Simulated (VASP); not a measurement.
# AgI: what each functional gives, and what it costs, part 3 of 5

How does the gap of AgI depend on the functional? LASPH is on for some levels and off for others; the table marks which. The start is a cell from a database of measured crystal structures.

VASP 6.6.1, plane waves and PAW; the level of theory is named at each step.

Still holding for the runs below: Spin-orbit coupling is off here; with elements this heavy it splits and shifts levels by tenths of an eV or more.

So far, least gap on mesh and path (eV): step 2 (bands, level LDA, k 4×4×4) 1.07; step 3 (bands, level PBE, k 4×4×4) 1.34; step 4 (bands, level TB-mBJ, k 4×4×4) 2.72; step 5 (bands, level AM05, k 4×4×4) 1.32.

The database entry behind the starting cell differs from later determinations by our own check (about 0.3 % short), so it need not match the best structure at ambient conditions.

### 7. Bands with HSE06, k 4×4×4

This step: HSE06; plane waves and PAW (Ag, I) (VASP 6.6.1).

HSE06 mixes in a quarter of exact exchange at short range, at far higher cost; in semiconductors this cures much of the gap error, while metals seldom gain.

INCAR

```
SYSTEM = AgI
PREC = Accurate
ENCUT = 400
EDIFF = 1E-06
NELM = 100
ISMEAR = 0
SIGMA = 0.02
LREAL = .FALSE.
ALGO = Normal
LHFCALC = .TRUE.
AEXX = 0.25
GGA = PE
HFSCREEN = 0.2
LASPH = .TRUE.
NBANDS = 15
PRECFOCK = Fast
LORBIT = 11
LWAVE = .FALSE.
LCHARG = .FALSE.
KPAR = 4
```

POSCAR

```
AgI
1.0
    0.0000000000      3.2365000000      3.2365000000
    3.2365000000      0.0000000000      3.2365000000
    3.2365000000      3.2365000000      0.0000000000
Ag I
1 1
Direct
    0.0000000000      0.0000000000      0.0000000000
    0.2500000000      0.2500000000      0.2500000000
```

KPOINTS

```
Automatic mesh
0
Gamma
4 4 4
0 0 0
```

KPOINTS_OPT

```
Line mode
6
Line-mode
Reciprocal
  0.00000000   0.00000000   0.00000000 GAMMA
  0.50000000   0.00000000   0.50000000 X

  0.50000000   0.00000000   0.50000000 X
  0.50000000   0.25000000   0.75000000 W

  0.50000000   0.25000000   0.75000000 W
  0.37500000   0.37500000   0.75000000 K

  0.37500000   0.37500000   0.75000000 K
  0.00000000   0.00000000   0.00000000 GAMMA

  0.00000000   0.00000000   0.00000000 GAMMA
  0.50000000   0.50000000   0.50000000 L

  0.50000000   0.50000000   0.50000000 L
  0.62500000   0.25000000   0.62500000 U

  0.62500000   0.25000000   0.62500000 U
  0.50000000   0.25000000   0.75000000 W

  0.50000000   0.25000000   0.75000000 W
  0.50000000   0.50000000   0.50000000 L

  0.50000000   0.50000000   0.50000000 L
  0.37500000   0.37500000   0.75000000 K

  0.62500000   0.25000000   0.62500000 U
  0.50000000   0.00000000   0.50000000 X
```

Potentials, in the order of the species: Ag and I (PBE family, release 64).

The WAVECAR or CHGCAR of an earlier step is read.

Launch:

```sh
mpirun -np 4 vasp_std
```

Numbers of over 12 decimals in the logs are rounded to 6 here.

Log:

```text
[banner, memory and clock lines left out]
running    4 mpi-ranks, on    1 nodes
[...]
LDA part: xc-table for (Slater+PW92), standard interpolation
 found WAVECAR, reading the header
 POSCAR, INCAR and KPOINTS ok, starting setup
[...]
reading WAVECAR
 the WAVECAR file was read successfully
 initial charge from wavefunction
 entering main loop
       N       E                     dE             d eps       ncg     rms          rms(c)
DAV:   1    -0.571476548917E+01   -0.57148E+01   -0.49933E-01   240   0.848E+00    0.308E+00
DAV:   2    -0.571369652206E+01    0.10690E-02   -0.93456E-02   275   0.362E+00    0.260E+00
DAV:   3    -0.571336767131E+01    0.32885E-03   -0.91364E-03   282   0.111E+00    0.160E+00
DAV:   4    -0.571332269951E+01    0.44972E-04   -0.56159E-04   282   0.174E-01    0.859E-01
DAV:   5    -0.571323541575E+01    0.87284E-04   -0.51523E-05   316   0.936E-02    0.496E-01
DAV:   6    -0.571321491140E+01    0.20504E-04   -0.25438E-05   275   0.407E-02    0.288E-01
DAV:   7    -0.571321008784E+01    0.48236E-05   -0.53400E-06   308   0.171E-02    0.173E-01
DAV:   8    -0.571320916394E+01    0.92390E-06   -0.14390E-06   261   0.875E-03
   1 F= -.57132092E+01 E0= -.57132092E+01  d E =-.251869E-22
 Start KPOINTS_OPT (optional k-point list driver)
k-point batch [1-8\60]
       N       E                     dE             ncg
DAV:   1     0.595515145739E+03   -0.21563E+04      248
DAV:   2    -0.229430244593E+03   -0.82495E+03      261
DAV:   3    -0.270236994173E+03   -0.40807E+02      282
DAV:   4    -0.270949925092E+03   -0.71293E+00      381
DAV:   5    -0.270955191838E+03   -0.52667E-02      304
DAV:   6    -0.270955229514E+03   -0.37676E-04      352
DAV:   7    -0.270955229757E+03   -0.24340E-06      225
[...]
k-point batch [57-60\60]
       N       E                     dE             ncg
DAV:   1     0.225457894426E+04   -0.18425E+04      120
DAV:   2     0.185279985727E+04   -0.40178E+03      141
DAV:   3     0.183445063219E+04   -0.18349E+02      141
DAV:   4     0.183409778841E+04   -0.35284E+00      201
DAV:   5     0.183409492662E+04   -0.28618E-02      148
DAV:   6     0.183409490423E+04   -0.22387E-04      180
DAV:   7     0.183409490410E+04   -0.12715E-06      116
```

Wall time 8.2 min (4 MPI ranks of Intel Xeon Platinum 8488C (Sapphire Rapids), shared host); peak memory 1.1 GiB.

From OUTCAR (step 7):

```text
 POSITION                                       TOTAL-FORCE (eV/Angst)
 -----------------------------------------------------------------------------------
      0.00000      0.00000      0.00000        -0.000000     -0.000000     -0.000000
      1.61825      1.61825      1.61825         0.000000      0.000000      0.000000
 -----------------------------------------------------------------------------------
    total drift:                               -0.000038     -0.000030     -0.000061

  FREE ENERGIE OF THE ION-ELECTRON SYSTEM (eV)
  ---------------------------------------------------
  free  energy   TOTEN  =        -5.7132091639 eV

  energy  without entropy=       -5.7132091639  energy(sigma->0) =       -5.71320916

[... 1 part as in an earlier step ...]

[... 2 further parts left out ...]
[key lines of the parts left out:]
E-fermi :   2.6288
```

The k-mesh is coarse for exact exchange; levels may shift by about 0.1 eV on a finer one.

Electronic bands along the path, in eV, zero at the valence-band top; v1 is the highest filled band, c1 the lowest empty one:

| point | v4 | v3 | v2 | v1 | c1 | c2 | c3 | c4 |
| --- | --- | --- | --- | --- | --- | --- | --- | --- |
| Γ | -3.78 | 0.00 | 0.00 | 0.00 | 2.49 | 6.92 | 6.92 | 6.92 |
| X | -3.64 | -3.01 | -1.96 | -1.96 | 4.57 | 5.01 | 9.86 | 11.16 |
| W | -3.45 | -3.35 | -2.30 | -1.88 | 6.15 | 6.24 | 7.64 | 8.14 |
| K | -3.57 | -3.43 | -2.26 | -1.56 | 5.04 | 6.21 | 8.85 | 9.35 |
| Γ | -3.78 | 0.00 | 0.00 | 0.00 | 2.49 | 6.92 | 6.92 | 6.92 |
| L | -3.76 | -3.63 | -0.79 | -0.79 | 3.94 | 7.39 | 7.39 | 8.43 |
| U | -3.57 | -3.43 | -2.26 | -1.56 | 5.04 | 6.21 | 8.85 | 9.35 |
| W | -3.45 | -3.35 | -2.30 | -1.88 | 6.15 | 6.24 | 7.64 | 8.14 |
| L | -3.76 | -3.63 | -0.79 | -0.79 | 3.94 | 7.39 | 7.39 | 8.43 |
| K | -3.57 | -3.43 | -2.26 | -1.56 | 5.04 | 6.21 | 8.85 | 9.35 |
| jump to U | -3.57 | -3.43 | -2.26 | -1.56 | 5.04 | 6.21 | 8.85 | 9.35 |
| X | -3.64 | -3.01 | -1.96 | -1.96 | 4.57 | 5.01 | 9.86 | 11.16 |

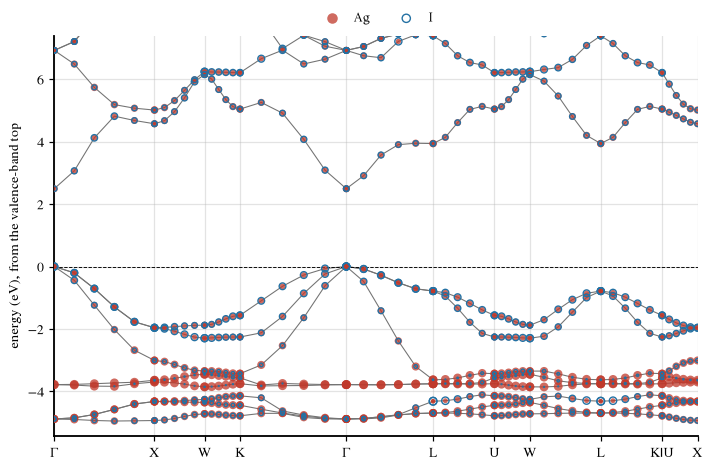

Electronic bands along the path; dots are coloured as in the legend, and their area grows with the weight.

The gap is 2.49 eV, direct at Γ. Against LDA that is +1.42 eV; this run took 14 times the core time, on fewer points of the path.

### 8. Bands with HSEsol, k 4×4×4

This step: HSEsol; plane waves and PAW (Ag, I) (VASP 6.6.1).

HSEsol is the screened hybrid built on PBEsol.

INCAR: that of step 7 with these lines changed.

```diff
@@ -11,3 +11,3 @@
 AEXX = 0.25
-GGA = PE
+GGA = PS
 HFSCREEN = 0.2
```

POSCAR is that of step 7.

KPOINTS is that of step 7.

KPOINTS_OPT is that of step 7.

Launch:

```sh
mpirun -np 4 vasp_std
```

Log:

```text
[banner, memory and clock lines left out]
running    4 mpi-ranks, on    1 nodes
[...]
[... a notice as in an earlier step ...]

 LDA part: xc-table for (Slater+PW92), standard interpolation
 found WAVECAR, reading the header
 POSCAR, INCAR and KPOINTS ok, starting setup
[...]
reading WAVECAR
 the WAVECAR file was read successfully
 initial charge from wavefunction
 entering main loop
       N       E                     dE             d eps       ncg     rms          rms(c)
DAV:   1    -0.619818186033E+01   -0.61982E+01   -0.37210E-01   240   0.717E+00    0.248E+00
DAV:   2    -0.620182377972E+01   -0.36419E-02   -0.70541E-02   282   0.285E+00    0.226E+00
DAV:   3    -0.620175425429E+01    0.69525E-04   -0.40591E-03   275   0.753E-01    0.141E+00
DAV:   4    -0.620168412930E+01    0.70125E-04   -0.42636E-04   268   0.135E-01    0.748E-01
DAV:   5    -0.620162813726E+01    0.55992E-04   -0.35346E-05   322   0.654E-02    0.424E-01
DAV:   6    -0.620161083106E+01    0.17306E-04   -0.95501E-06   299   0.256E-02    0.245E-01
DAV:   7    -0.620160557538E+01    0.52557E-05   -0.28008E-06   268   0.125E-02    0.143E-01
DAV:   8    -0.620160380513E+01    0.17703E-05   -0.72444E-07   177   0.659E-03    0.839E-02
DAV:   9    -0.620160337004E+01    0.43508E-06   -0.43491E-07   141   0.483E-03
   1 F= -.62016034E+01 E0= -.62016034E+01  d E =-.358621E-23
 Start KPOINTS_OPT (optional k-point list driver)
k-point batch [1-8\60]
       N       E                     dE             ncg
DAV:   1     0.577336799835E+03   -0.21745E+04      248
DAV:   2    -0.245493072775E+03   -0.82283E+03      261
DAV:   3    -0.286537312738E+03   -0.41044E+02      289
DAV:   4    -0.287252398105E+03   -0.71509E+00      381
DAV:   5    -0.287257681759E+03   -0.52837E-02      304
DAV:   6    -0.287257717890E+03   -0.36131E-04      352
DAV:   7    -0.287257718119E+03   -0.22915E-06      232
[...]
k-point batch [57-60\60]
       N       E                     dE             ncg
DAV:   1     0.224556767491E+04   -0.18515E+04      120
DAV:   2     0.184453682089E+04   -0.40103E+03      141
DAV:   3     0.182609432727E+04   -0.18442E+02      141
DAV:   4     0.182574107600E+04   -0.35325E+00      201
DAV:   5     0.182573822031E+04   -0.28557E-02      148
DAV:   6     0.182573819880E+04   -0.21510E-04      180
DAV:   7     0.182573819868E+04   -0.11904E-06      116
```

Wall time 8.9 min (4 MPI ranks); peak memory 1.1 GiB; 35 min of CPU time.

From OUTCAR (step 8):

```text
 POSITION                                       TOTAL-FORCE (eV/Angst)
 -----------------------------------------------------------------------------------
      0.00000      0.00000      0.00000         0.000000      0.000000      0.000000
      1.61825      1.61825      1.61825        -0.000000     -0.000000     -0.000000
 -----------------------------------------------------------------------------------
    total drift:                               -0.000004     -0.000001     -0.000022

  FREE ENERGIE OF THE ION-ELECTRON SYSTEM (eV)
  ---------------------------------------------------
  free  energy   TOTEN  =        -6.2016033700 eV

  energy  without entropy=       -6.2016033700  energy(sigma->0) =       -6.20160337

[... 2 parts as in an earlier step ...]

[... 1 further part left out ...]
[key lines of the parts left out:]
E-fermi :   2.5429
```

The electronic bands at the labelled points (eV, zero at the valence-band top; v1 is the highest filled band, c1 the lowest empty one):

| point | v4 | v3 | v2 | v1 | c1 | c2 | c3 | c4 |
| --- | --- | --- | --- | --- | --- | --- | --- | --- |
| Γ | -3.81 | 0.00 | 0.00 | 0.00 | 2.34 | 6.84 | 6.84 | 6.84 |
| X | -3.67 | -3.04 | -1.98 | -1.98 | 4.45 | 4.93 | 9.74 | 11.07 |
| W | -3.47 | -3.38 | -2.33 | -1.90 | 6.08 | 6.14 | 7.52 | 8.03 |
| K | -3.60 | -3.46 | -2.29 | -1.58 | 4.94 | 6.12 | 8.74 | 9.28 |
| Γ | -3.81 | 0.00 | 0.00 | 0.00 | 2.34 | 6.84 | 6.84 | 6.84 |
| L | -3.78 | -3.65 | -0.80 | -0.80 | 3.82 | 7.31 | 7.31 | 8.29 |
| U | -3.60 | -3.46 | -2.29 | -1.58 | 4.94 | 6.12 | 8.74 | 9.28 |
| W | -3.47 | -3.38 | -2.33 | -1.90 | 6.08 | 6.14 | 7.52 | 8.03 |
| L | -3.78 | -3.65 | -0.80 | -0.80 | 3.82 | 7.31 | 7.31 | 8.29 |
| K | -3.60 | -3.46 | -2.29 | -1.58 | 4.94 | 6.12 | 8.74 | 9.28 |
| jump to U | -3.60 | -3.46 | -2.29 | -1.58 | 4.94 | 6.12 | 8.74 | 9.28 |
| X | -3.67 | -3.04 | -1.98 | -1.98 | 4.45 | 4.93 | 9.74 | 11.07 |

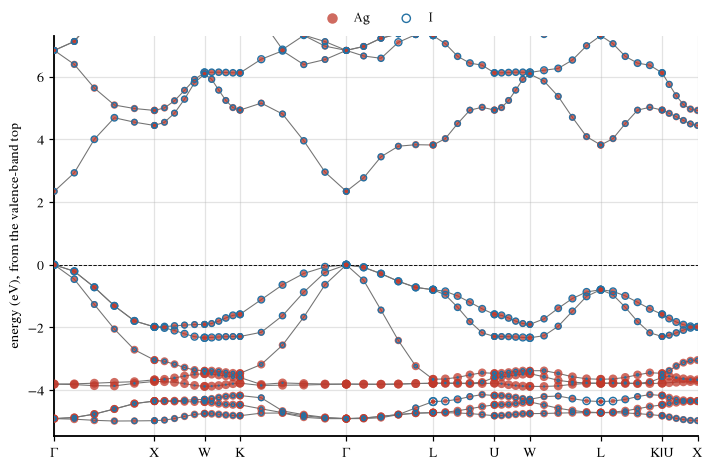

Electronic bands along the path; dots are coloured as in the legend, and their area grows with the weight.

The gap is 2.34 eV, direct at Γ. Against LDA that is +1.27 eV; this run took 15 times the core time, on fewer points of the path.

### 9. Bands with PBE0, k 4×4×4

This step: PBE0; plane waves and PAW (Ag, I) (VASP 6.6.1).

PBE0 keeps a quarter of exact exchange at all ranges; it tends to overshoot small gaps.

INCAR: that of step 8 with these lines changed.

```diff
@@ -11,4 +11,3 @@
 AEXX = 0.25
-GGA = PS
-HFSCREEN = 0.2
+GGA = PE
 LASPH = .TRUE.
@@ -16,2 +15,3 @@
 PRECFOCK = Fast
+HFRCUT = -1
 LORBIT = 11
```

POSCAR is that of step 8.

KPOINTS is that of step 8.

KPOINTS_OPT is that of step 8.

Launch:

```sh
mpirun -np 4 vasp_std
```

Log:

```text
[banner, memory and clock lines left out]
running    4 mpi-ranks, on    1 nodes
[...]
LDA part: xc-table for (Slater+PW92), standard interpolation
 found WAVECAR, reading the header
 POSCAR, INCAR and KPOINTS ok, starting setup
[...]
HFRCUT set to (new)   10.118498
 reading WAVECAR
 the WAVECAR file was read successfully
 initial charge from wavefunction
 entering main loop
       N       E                     dE             d eps       ncg     rms          rms(c)
DAV:   1    -0.622214702125E+01   -0.62221E+01   -0.49463E-01   240   0.845E+00    0.316E+00
DAV:   2    -0.622646795386E+01   -0.43209E-02   -0.87685E-02   275   0.341E+00    0.267E+00
DAV:   3    -0.622608858812E+01    0.37937E-03   -0.92543E-03   282   0.117E+00    0.166E+00
DAV:   4    -0.622612149828E+01   -0.32910E-04   -0.77867E-04   275   0.203E-01    0.892E-01
DAV:   5    -0.622602637515E+01    0.95123E-04   -0.49922E-05   286   0.104E-01    0.515E-01
DAV:   6    -0.622600352566E+01    0.22849E-04   -0.33159E-05   275   0.537E-02    0.299E-01
DAV:   7    -0.622599926828E+01    0.42574E-05   -0.80504E-06   316   0.210E-02    0.180E-01
DAV:   8    -0.622599876782E+01    0.50046E-06   -0.16740E-06   261   0.990E-03
   1 F= -.62259988E+01 E0= -.62259988E+01  d E =-.608804E-29
 Start KPOINTS_OPT (optional k-point list driver)
k-point batch [1-8\60]
       N       E                     dE             ncg
DAV:   1     0.567775967339E+03   -0.21841E+04      248
DAV:   2    -0.285321345039E+03   -0.85310E+03      247
DAV:   3    -0.326486043281E+03   -0.41165E+02      289
DAV:   4    -0.327210941667E+03   -0.72490E+00      381
DAV:   5    -0.327216392257E+03   -0.54506E-02      304
DAV:   6    -0.327216431789E+03   -0.39531E-04      352
DAV:   7    -0.327216432043E+03   -0.25464E-06      225
[...]
k-point batch [57-60\60]
       N       E                     dE             ncg
DAV:   1     0.223741874317E+04   -0.18596E+04      120
DAV:   2     0.182429671127E+04   -0.41312E+03      141
DAV:   3     0.180596547525E+04   -0.18331E+02      141
DAV:   4     0.180561016729E+04   -0.35531E+00      201
DAV:   5     0.180560725327E+04   -0.29140E-02      148
DAV:   6     0.180560722927E+04   -0.24003E-04      180
DAV:   7     0.180560722913E+04   -0.13731E-06      116
```

Run time: 8.2 min. Hardware: 4 MPI ranks; peak memory 0.77 GiB.

OUTCAR, selected parts (step 9):

```text
 POSITION                                       TOTAL-FORCE (eV/Angst)
 -----------------------------------------------------------------------------------
      0.00000      0.00000      0.00000         0.000000     -0.000000      0.000000
      1.61825      1.61825      1.61825        -0.000000      0.000000     -0.000000
 -----------------------------------------------------------------------------------
    total drift:                               -0.000036     -0.000037     -0.000062

  FREE ENERGIE OF THE ION-ELECTRON SYSTEM (eV)
  ---------------------------------------------------
  free  energy   TOTEN  =        -6.2259987678 eV

  energy  without entropy=       -6.2259987678  energy(sigma->0) =       -6.22599877

[... 2 parts as in an earlier step ...]

[... 1 further part left out ...]
[key lines of the parts left out:]
E-fermi :   2.2990
```

The k-mesh is coarse for unscreened exact exchange, which converges slowly with it.

Electronic bands along the path, in eV, zero at the valence-band top; v1 is the highest filled band, c1 the lowest empty one:

| point | v4 | v3 | v2 | v1 | c1 | c2 | c3 | c4 |
| --- | --- | --- | --- | --- | --- | --- | --- | --- |
| Γ | -3.83 | 0.00 | 0.00 | 0.00 | 3.16 | 7.62 | 7.62 | 7.62 |
| X | -3.69 | -3.05 | -1.99 | -1.99 | 5.25 | 5.71 | 10.58 | 11.88 |
| W | -3.50 | -3.40 | -2.33 | -1.91 | 6.86 | 6.93 | 8.33 | 8.83 |
| K | -3.61 | -3.48 | -2.30 | -1.59 | 5.73 | 6.91 | 9.55 | 10.07 |
| Γ | -3.83 | 0.00 | 0.00 | 0.00 | 3.16 | 7.62 | 7.62 | 7.62 |
| L | -3.80 | -3.68 | -0.80 | -0.80 | 4.62 | 8.09 | 8.09 | 9.12 |
| U | -3.61 | -3.48 | -2.30 | -1.59 | 5.73 | 6.91 | 9.55 | 10.07 |
| W | -3.50 | -3.40 | -2.33 | -1.91 | 6.86 | 6.93 | 8.33 | 8.83 |
| L | -3.80 | -3.68 | -0.80 | -0.80 | 4.62 | 8.09 | 8.09 | 9.12 |
| K | -3.61 | -3.48 | -2.30 | -1.59 | 5.73 | 6.91 | 9.55 | 10.07 |
| jump to U | -3.61 | -3.48 | -2.30 | -1.59 | 5.73 | 6.91 | 9.55 | 10.07 |
| X | -3.69 | -3.05 | -1.99 | -1.99 | 5.25 | 5.71 | 10.58 | 11.88 |

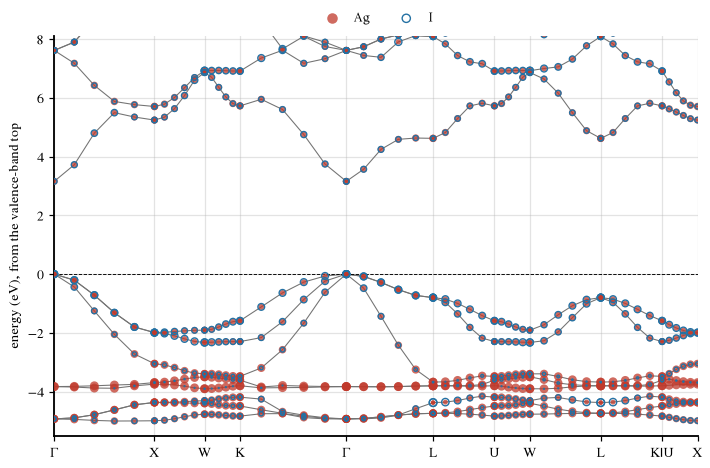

Electronic bands along the path; dots are coloured as in the legend, and their area grows with the weight.

The gap is 3.16 eV, direct at Γ. Against LDA that is +2.09 eV; this run took 14 times the core time, on fewer points of the path.

(Continued in part 4 of 5.)

[Lines on the potential files, build, host, timing and source positions are cut from VASP's logs without a mark.]

[Logs are printed without paths, hosts, clocks, repeated set-up lines and the standing remarks that a program may print on its own settings, such as how far it seeks lower states.]

[Hosts, paths, dates, database ids (printed as entryN), source tags and the programs' standing remarks are cut or masked in the printed files.]

[A measured line is paired with the nearest computed mode of its activity, which favours agreement.]

[In band tables of VASP the shares of atoms and orbitals are scaled to a sum of 1 inside the atoms' spheres.]
